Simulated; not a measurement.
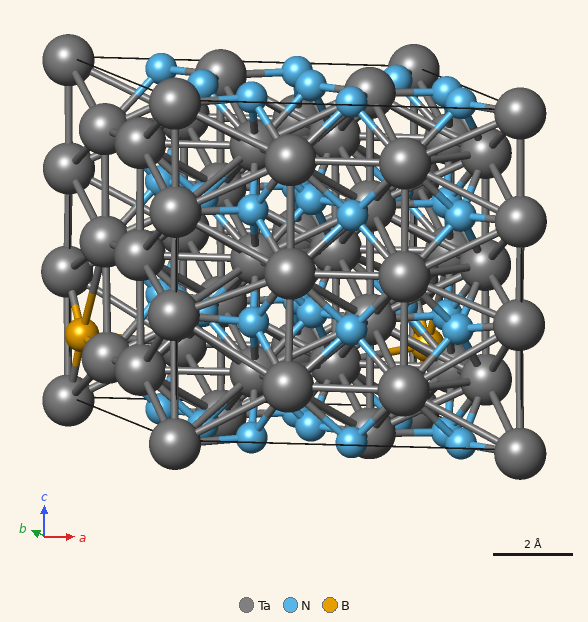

Figure 1. The structure (ball-and-stick view of the cell of the calculation, seen slightly off an axis). An atom can appear more than once, as a periodic image.

**Run report: Ta$_{27}$BN$_{27}$ (charge +1), single-point calculation (part 1 of 2)**

- system: Ta$_{27}$BN$_{27}$ (defect cell, 55 atoms in the cell, total charge +1)
- method: DFT PBE, scalar-relativistic, plane waves, PAW, spin-polarised

The structure derives from an entry of the Crystallography Open Database.

## Output
```
Engine: dft, aarch64-unknown-linux-gnu
Pseudopotentials: kind: paw
Pseudopotential: Ta, paw, valence charge 13, recommended cutoff 420 eV (normal), Ta.paw
Pseudopotential: N, paw, valence charge 5, recommended cutoff 420 eV (normal), N.paw
Pseudopotential: B, paw, valence charge 3, recommended cutoff 420 eV (normal), B.paw
Functional definition: PBE
  parameter kappa = 0.804
  parameter beta = 0.06672455060314922
  exchange = pbe_x(kappa = kappa, mu = beta*pi^2/3)
  correlation = pbe_c(beta = beta)
Crystal: 55 atoms, lattice volume = 610.759 Å³
Basis set: ecut = 420 eV, 11873 PW (Γ), exchange–correlation on 128×128×120 points (8 copies of the dense FFT grid, shifted against one another)
Bands: 300, of which v1, the nominal top of the filled ones, is band 244 counted from 1 (243 counted from 0)
Symmetry: 1 space group operations
Space group: P1 (ITA 1), of the structure as read, at distance tolerance 8.5e-5 Å
Magnetic group: BNS 1.1 (UNI 1), of the structure as read, at distance tolerance 8.5e-5 Å
k-points: 10 of 18 (time reversal used)
Non-local potential: Ta, projectors of the file, l = 0: 3, l = 1: 2, l = 2: 2, l = 3: 1
Non-local potential: N, projectors of the file, l = 0: 2, l = 1: 2, l = 2: 1
Non-local potential: B, projectors of the file, l = 0: 2, l = 1: 2, l = 2: 1
PAW form: soft (Blöchl's): semilocal exchange-correlation on the pseudo side does not see the compensation charge
PAW one-centre angular grid: Ta, 590 points (default); XC on 64 Gauss nodes
PAW one-centre angular grid: N, 110 points (default); XC on 64 Gauss nodes
PAW one-centre angular grid: B, 110 points (default); XC on 64 Gauss nodes
Initial density: superposition of atomic densities (chi_scale 0.1, normalization cell, long waves kept (reshape's long-wave potential 0.05 eV rms))
Starting moments: Σ|m| = 1.4 μB on 7 of 55 sites
Initial wavefunctions: pseudopotential atomic-orbital guess
Functional: x = pbe(κ = 0.804, μ = 0.2195149727645171), c = pbe(β = 0.06672455060314922)
SCF iter   1: F=—  HF=-278764.757850 eV  |F-HF|=—  |Δ(HF+E_count)|=         —  Δρ=3.74e-2 (↑3.74e-2 ↓3.68e-2)  dr2=4.55e1  dr2_m=7.33e-2  M=0.020 μB ∫|m|=0.205 μB  β_m=0.30  ethr=3.10e-3  ⟨swp⟩=6.3  Hψ=22466  notcnv=0  defer=267
Mixer restart at iter 1: flushing history
preconditioner: auto → Resta (q_TF=auto, 2.628 Å⁻¹)  ε∞=7.2  [insulator: Δε(μ)=0.066 eV  Ē_g=9.970 eV  σ=0.050 eV  W_gap=0.64  n_scr=198 (ndim 8)  ℏωp=24.8 eV  f_vac=0.000  D(μ)=1.98/eV (n_scr^D=2)  ε∞_Penn≈7.2]
spin=Collinear: Resta preconditioning applied to the charge; magnetization (m = ρ↑ − ρ↓) channel mixes plain (no charge-response kernel on spin).
SCF iter   2: F=—  HF=-278763.336736 eV  |F-HF|=—  |Δ(HF+E_count)|=    1.42e0  Δρ=2.21e-2 (↑2.20e-2 ↓2.21e-2)  dr2=1.19e1  dr2_m=3.73e-2  M=0.030 μB ∫|m|=0.160 μB  β_m=0.46  ethr=3.10e-3  ⟨swp⟩=2.4  Hψ=9317  notcnv=0  defer=996
SCF iter   3: F=—  HF=-278770.301258 eV  |F-HF|=—  |Δ(HF+E_count)|=    6.96e0  Δρ=1.03e-2 (↑9.82e-3 ↓1.03e-2)  dr2=2.10e0  dr2_m=5.58e-3  M=0.027 μB ∫|m|=0.079 μB  β_m=0.73  ethr=2.44e-3  ⟨swp⟩=2.7  Hψ=8364  notcnv=0  defer=996
SCF iter   4: F=—  HF=-278772.024665 eV  |F-HF|=—  |Δ(HF+E_count)|=    1.72e0  Δρ=2.32e-3 (↑2.32e-3 ↓2.29e-3)  dr2=1.73e-1  dr2_m=1.57e-5  M=0.004 μB ∫|m|=0.015 μB  β_m=0.71  ethr=4.31e-4  ⟨swp⟩=3.1  Hψ=9886  notcnv=0  defer=986
SCF iter   5: F=—  HF=-278772.099539 eV  |F-HF|=—  |Δ(HF+E_count)|=   7.49e-2  Δρ=8.91e-4 (↑8.91e-4 ↓8.71e-4)  dr2=2.10e-2  dr2_m=5.07e-6  M=0.003 μB ∫|m|=0.009 μB  β_m=0.85  ethr=3.54e-5  ⟨swp⟩=2.0  Hψ=8786  notcnv=0  defer=986
SCF iter   6: F=—  HF=-278772.112742 eV  |F-HF|=—  |Δ(HF+E_count)|=   1.32e-2  Δρ=2.78e-4 (↑2.77e-4 ↓2.78e-4)  dr2=3.98e-3  dr2_m=4.50e-7  M=0.001 μB ∫|m|=0.003 μB  β_m=0.84  ethr=4.30e-6  ⟨swp⟩=2.0  Hψ=8724  notcnv=0  defer=986
SCF iter   7: F=—  HF=-278772.112716 eV  |F-HF|=—  |Δ(HF+E_count)|=   2.69e-5  Δρ=1.05e-4 (↑1.04e-4 ↓1.05e-4)  dr2=4.79e-4  dr2_m=5.49e-8  M=0.000 μB ∫|m|=0.001 μB  β_m=0.83  ethr=8.15e-7  ⟨swp⟩=2.0  Hψ=7751  notcnv=0  defer=986
SCF iter   8: F=—  HF=-278772.112796 eV  |F-HF|=—  |Δ(HF+E_count)|=   8.09e-5  Δρ=3.87e-5 (↑3.87e-5 ↓3.84e-5)  dr2=5.05e-5  dr2_m=9.70e-9  M=0.000 μB ∫|m|=0.000 μB  β_m=0.88  ethr=9.82e-8  ⟨swp⟩=2.0  Hψ=8726  notcnv=0  defer=986
SCF iter   9: F=—  HF=-278772.112850 eV  |F-HF|=—  |Δ(HF+E_count)|=   5.32e-5  Δρ=1.71e-5 (↑1.71e-5 ↓1.69e-5)  dr2=1.08e-5  dr2_m=9.25e-10  M=0.000 μB ∫|m|=0.000 μB  β_m=0.81  ethr=1.04e-8  ⟨swp⟩=2.0  Hψ=8682  notcnv=0  defer=986
SCF iter  10: F=—  HF=-278772.112851 eV  |F-HF|=—  |Δ(HF+E_count)|=   1.01e-6  Δρ=4.30e-6 (↑4.30e-6 ↓4.20e-6)  dr2=6.09e-7  dr2_m=1.84e-10  M=0.000 μB ∫|m|=0.000 μB  β_m=0.88  ethr=2.21e-9  ⟨swp⟩=2.0  Hψ=8724  notcnv=0  defer=986
SCF iter  11: F=—  HF=-278772.112851 eV  |F-HF|=—  |Δ(HF+E_count)|=   1.15e-7  Δρ=1.90e-6 (↑1.87e-6 ↓1.90e-6)  dr2=1.52e-7  dr2_m=1.91e-11  M=0.000 μB ∫|m|=0.000 μB  β_m=0.81  ethr=1.25e-10  ⟨swp⟩=2.0  Hψ=8726  notcnv=0  defer=986
SCF iter  12: F=-278772.112851 eV  HF=-278772.112851 eV  |F-HF|=1.94e-8  |Δ(HF+E_count)|=   4.19e-9  Δρ=6.88e-7 (↑6.88e-7 ↓6.78e-7)  dr2=2.36e-8  dr2_m=3.75e-12  M=0.000 μB ∫|m|=0.000 μB  ethr=2.05e-11  ⟨swp⟩=11.1  Hψ=27002  notcnv=0
SCF 1 converged in 12 iterations: F = -278772.112851 eV  dr2 = 2.36e-8
  greatest PAW one-centre occupation: 1.000 electrons in one spin orbital (limit 2), on the Ta atom at site 2 (counted from 0), in its partial waves of l = 0
```

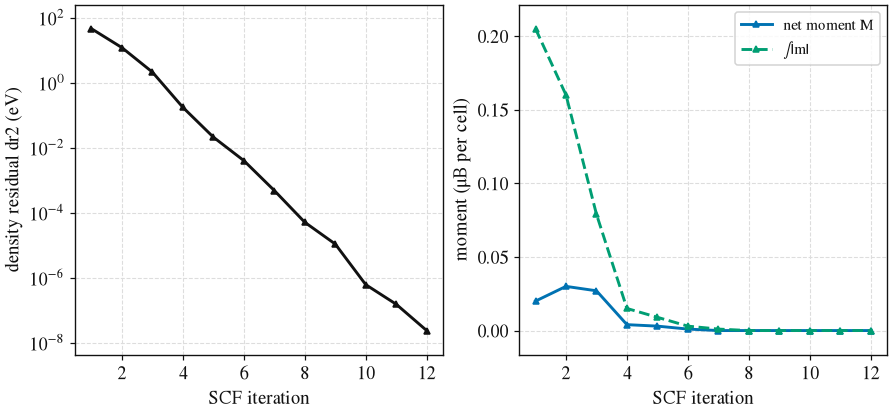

Figure 2. Convergence of the self-consistent field: density residual dr2 and magnetic moment against the SCF iteration. The residual falls at every step. The net moment stays at 0.0 μB per cell, and ∫|m| falls to zero.

```
WARN: the starting moments were not kept: the SCF closed with an absolute magnetisation of 1.0e-5 μB, where they sum to 1.4 μB in size (7 sites). That is at most 0.1 of that sum. Measured as dr2_m measures the in/out step, that magnetisation stands 1.3e-12 eV from none, at or under the dr2_threshold of 1.0e-7 eV: it is no larger than a step whose dr2_m would equal this threshold. The system may hold no moment; this SCF shows only that its start led to no more than that. To try another start: raise the starting moments (crystal.atoms[].spin, magnetization.per_species, magnetization.initial_magnetization, or on a non-collinear deck that types none of these the spinor_matrix: blocks that start its atoms; where the total moment is fixed, keep their sum and leave initial_magnetization as it is; typed ones take the place of any that the run laid by itself, positive ones on a crystal's lanthanoids without a Hubbard term where scf.initial_density.shell_occupations: [] is typed) or, if the notice of its spin-set hold's release reads "site moments contracting" or "site moments show no strong build", lengthen the hold (scf.mixing.spin_hold: { on: { confirm: 4 } }). Each may lead to a state that holds a moment. A second SCF, from the converged charge density, with the starting moments and any scf.initial_density.shell_occupations laid on it anew, would have followed, and was not run: the deck does not ask for one (magnetization.retry_lost_moments is false, the default). To let it run, set magnetization.retry_lost_moments: true and run the deck again, where that key's refused combinations let it; where memory then withholds it, that run's warning says so.
SCF converged after 12 iterations
Magnetization: 0.0000 μB (244.0000 up, 244.0000 down)
Absolute magnetization: 0.0000 μB (∫|ρ↑−ρ↓|, with the PAW one-centre terms)
Spin contamination: 0.0000 ħ² per cell (⟨S²⟩ above its minimum at these occupations)
Per-site moments (μB) at R_I (Å): [(1.5851838448282192e-7, 0.8416536868971697), (2.3454120342179422e-7, 0.8199849032494659), (-1.381033346530515e-9, 0.8457353614360432), (5.710530269022151e-8, 0.8380647172637273), (1.1636262840174707e-7, 0.8377323151681795), (1.1358565511165256e-7, 0.8414131958094061), (4.985964948961682e-8, 0.8415318965239665), (1.5617510874271298e-7, 0.8420873212966157), (1.0605762813222167e-7, 0.8410654679594354), (4.7562928525982966e-8, 0.8873101692676021), (3.1484395519043946e-8, 0.8763595454064198), (1.635914954653989e-8, 0.8844371778422749), (1.6559617017670923e-7, 0.876965260326421), (6.274909702929837e-9, 0.8790252731043804), (-6.88159034384255e-8, 0.8872080734608703), (-6.893962117465168e-8, 0.8580684380957719), (-9.77049864421284e-8, 0.8811665150607627), (-7.71718232200547e-8, 0.8705420844430644), (8.499403556411776e-8, 0.8826381904887286), (-4.0552948922716555e-8, 0.8825857011190429), (-4.947193367428911e-8, 0.882583057531483), (-1.0980547449814683e-7, 0.8814667554579009), (-3.609705896857386e-8, 0.882146614148359), (5.7445942122888285e-9, 0.8676806601113789), (1.3956676512766262e-8, 0.878248182121279), (-7.00424669084585e-8, 0.8737660415818105), (-2.8274983150581234e-8, 0.8663783923242773), (1.206263777727232e-7, 0.8380647172637273), (9.575666072909685e-9, 0.8377323151681795), (1.221355202386897e-7, 0.8433280292956418), (8.468963687763645e-8, 0.8429625029225803), (6.856430123541867e-9, 0.8420873212966157), (8.190558287182389e-8, 0.8410654679594354), (3.6523675638649285e-8, 0.8416536868971697), (-4.011093006296797e-8, 0.8237416281443427), (1.741101922657707e-7, 0.8457609050108277), (3.420228663722691e-8, 0.8445984080144336), (-7.814164656663082e-8, 0.8567557625115895), (1.3580307660044175e-7, 0.8457353614360432), (9.78945424351414e-8, 0.8430007443390775), (-2.7243584073204937e-8, 0.846383820670449), (1.1167136288294952e-7, 0.8427723263116926), (1.0250914674670945e-7, 0.8441793762322235), (-6.892875691357914e-10, 0.8437924020141268), (1.1578942023955068e-7, 0.8430678464782889), (4.535565151035121e-8, 0.8442517325094699), (1.635711718369092e-8, 0.8419119397880556), (8.578872278355969e-8, 0.8414131958094061), (3.279560465763013e-8, 0.8415318965239665), (-9.418429538664213e-8, 0.8442784116977298), (9.09676934503171e-8, 0.8430495275642402), (-1.6174106168798285e-7, 0.8672798848578438), (-1.909048354930024e-7, 0.6256601519078779), (2.2351904228025112e-7, 0.8497636520222842), (1.7311143218125057e-8, 0.6256601519078779)]
Free energy (F): -278772.112851 eV
Harris-Foulkes:  -278772.112851 eV  (|F-HF|=1.94e-8)
Internal energy: -278772.099701 eV  (E = F + TS)
E sigma→0 (E₀):  -278772.106276 eV
Entropy (-TS):   -0.013150 eV (-0.239 meV/atom)
Fermi energy:    19.821083 eV
--- Per-component energies (eV) ---
  E_band       = -1847.383924
  E_kinetic    = 13542.055486
  E_local      = -18103.666038  (includes V_loc(G=0)·N_el)
  E_nonlocal   = 1637.085684
  E_hartree    = 6159.124336
  E_xc         = -7581.905949
  E_vxc        = -7650.387248  (∫ρ·V_xc dr)
  E_paw        = -230238.106773  (= ΣΔE_a)
  E_vpaw       = -3590.728122  (= ΣTr[D̂ρ^β])
  E_aug_tail   = 0.007651  (compensation charges beyond the density's cutoff)
  E_ewald      = -44186.694097
  E_smearing   = -0.013150  (= −TS)
  E_closure    = 0.000000  (closes the sum)
  E_deformation_potential = 26.847821  (in the stress; not in F)
  Σ components = -278772.112851   (vs F -278772.112851, Δ=0.00e0)
--- Forces (eV/Å), atoms counted from 1 ---
  atom   1  Ta     0.10011315     0.10014620    -0.07245182
  atom   2  Ta    -0.03849918     0.00639335    -0.11883321
  atom   3  Ta     0.02759338    -0.06174712     0.09640155
  atom   4  Ta    -0.04219163     0.00392048     0.00343305
  atom   5  Ta     0.02010855     0.00243005    -0.01317758
  atom   6  Ta     0.02348753     0.04548646    -0.03125339
  atom   7  Ta    -0.01485784     0.00866746     0.02844130
  atom   8  Ta    -0.01117347     0.01042741    -0.01937668
  atom   9  Ta     0.05853982    -0.02693128    -0.06878106
  atom  10  Ta    -0.04542752     0.00656443     0.01093022
  atom  11  Ta    -0.07658391     0.07356488     0.03858628
  atom  12  Ta     0.00947687    -0.01113208    -0.02811714
  atom  13  Ta     0.04695151     0.00686257    -0.08129054
  atom  14  Ta     0.08466774    -0.00707682     0.07149693
  atom  15  Ta     0.04183782    -0.00150871    -0.04689275
  atom  16  Ta     0.04083893    -0.03231733    -0.04513040
  atom  17  Ta     0.00971972    -0.05991290     0.04471433
  atom  18  Ta    -0.02925211     0.03408619     0.02558372
  atom  19  Ta     0.00980916    -0.03560210    -0.10570749
  atom  20  Ta    -0.04813245     0.00745811     0.10653856
  atom  21  Ta    -0.07374664    -0.04332493     0.00120110
  atom  22  Ta     0.04461636     0.00728619     0.05394514
  atom  23  Ta    -0.03407906    -0.02629086     0.05869984
  atom  24  Ta    -0.05387651     0.07206884    -0.03906066
  atom  25  Ta     0.02729766     0.05858653    -0.01839823
  atom  26  Ta     0.00514466     0.01918479     0.03642159
  atom  27  Ta    -0.00339624     0.01644501    -0.01627777
  atom  28  N      0.00584128     0.00383988    -0.03020975
  atom  29  N     -0.03882506     0.01201489    -0.01825504
  atom  30  N      0.03850631     0.02555096     0.00993522
  atom  31  N      0.02666400     0.00406391    -0.03534287
  atom  32  N      0.00608202     0.01264185    -0.03295268
  atom  33  N      0.00094782     0.01029006     0.00512891
  atom  34  N      0.00662493    -0.02599514     0.05233984
  atom  35  N      0.01572693    -0.01242405     0.06701143
  atom  36  N      0.00543875     0.00731385    -0.02399863
  atom  37  N     -0.00474501    -0.01564863    -0.02432116
  atom  38  N      0.00573693    -0.03198366    -0.03936305
  atom  39  N      0.00834730     0.00766872     0.00657947
  atom  40  N     -0.01267605     0.00847310    -0.00006778
  atom  41  N     -0.03216353     0.01894212     0.00079556
  atom  42  N     -0.03531272    -0.01440124     0.00556665
  atom  43  N     -0.01628146    -0.00120540     0.01032907
  atom  44  N     -0.02891126    -0.00042252    -0.00045772
  atom  45  N     -0.02658842     0.00064692     0.00160129
  atom  46  N     -0.00007058     0.00670802     0.03643811
  atom  47  N      0.04437972    -0.08612756     0.03415499
  atom  48  N      0.00316666     0.00779800     0.01469211
  atom  49  N      0.03518589     0.03067953     0.06605298
  atom  50  N     -0.01029399    -0.01530167     0.02284535
  atom  51  N     -0.00506189    -0.00597749    -0.00522406
  atom  52  N      0.01281590     0.05599143    -0.01225420
  atom  53  N      0.00012719     0.05707590    -0.01118302
  atom  54  N     -0.01500773     0.01923269     0.00071879
  atom  55  B     -0.06864593    -0.25317996     0.02780767
  max |Σ_I F_I| component: 1.24e-5 eV/Å
--- Band table (eV; the first three rows and the last of 20) ---
  k-point 0 ↑: bands = ["-49.6504", "-49.5473", "-49.4801", "-49.4710", "-49.3958", "-49.3916", "-49.3828", "-49.3728", "-49.3669", "-49.3596", ... 90 levels left out ..., "-15.3159", "-15.3078", "-15.2418", "-15.1953", "-15.0936", "-14.8364", "-14.8202", "-14.5535", "1.3754", "2.1150", "2.9649", "2.9969", "3.0100", "3.0739", "3.1992", "3.2938", "3.4661", "3.4920", "3.5214", "3.5631", "3.7107", "3.7726", "3.7781", "3.7808", "3.7886", "3.7996", "3.8186", "3.8354", "3.8433",
      "3.8513", "3.8905", "3.9158", "3.9248", "4.2388", "4.2979", "10.1408", "10.5025", "11.3374", "11.4815", "11.5327", "11.6583", "11.6757", "11.6825", "11.7058", "11.7327", "11.7466", "11.7726", "11.7777", "11.7920", "11.8116", "11.8328", "11.8997", "11.9823", "12.0118", "12.0312", "12.0900", "12.1514", "12.1913", "12.1995", "12.2142", "12.7492", "12.9060", "12.9728", "13.0003", "13.0497", "13.0654", "13.0996", "13.1118", "13.1613",
      "13.1698", "13.1806", "13.2491", "13.2585", "13.2867", "13.3190", "13.4013", "13.4308", "13.7487", "13.7902", "13.8050", "13.8265", "13.8433", "13.8673", "13.9679", "14.0198", "14.0718", "14.1270", "14.1293", "14.1762", "14.4265", "14.6401", "14.6858", "14.7741", "14.8054", "14.8336", "14.8643", "14.8802", "14.9044", "14.9160", "14.9307", "14.9773", "15.0007", "15.0269", "15.0750", "15.1176", "15.2057", "15.2190", "15.2828", "15.3096",
      "15.3228", "15.3546", "15.3781", "15.3943", "15.4715", "15.7125", "15.8762", "15.9100", "16.2220", "16.4213", "16.5317", "17.0833", "17.2467", "17.2693", "17.3795", "17.4302", "17.4747", "17.5785", "17.5964", "17.7061", "17.8192", "17.8764", "17.8980", "17.9483", "17.9801", "17.9907", "18.0459", "18.0670", "18.0989", "18.1421", "18.1950", "18.8656", "18.9639", "19.2414", "19.6732", "20.1279", "20.3664", "20.5408", "20.7187", "21.0149",
      "21.0550", "21.1667", "21.2130", "21.3582", "21.3973", "21.4259", "21.4765", "21.4974", "21.5140", "21.5180", "21.5452", "21.5709", "21.5766", "21.6366", "21.6539", "21.6943", "21.7539", "21.7985", "21.8352", "21.8682", "21.9058", "21.9714", "21.9882", "21.9883", "22.0591", "22.1041", "22.1248", "22.1460", "22.1656", "22.1869", "22.2377", "22.2543", "22.2775", "22.3431", "22.4397", "22.5415", "22.6439", "22.6504", "22.6833", "22.8007",
      "22.8406", "22.8753", "22.9146", "22.9368", "22.9696", "22.9964", "23.0298", "23.0683", "23.0866", "23.1463", "23.2033"]
```

Timing: the run behind this (55 atoms in its input) needed 8.3 min of wall time on 8 threads of Arm Neoverse N1, with a peak memory of 7.5 GiB. The command was `dft run input.yaml --threads 8 --pin off --max-ram 16384MiB --backend cpu --events-out ev --progress --plain --runs-dir out`. The host was shared, so the time is rough. The program was a development build.
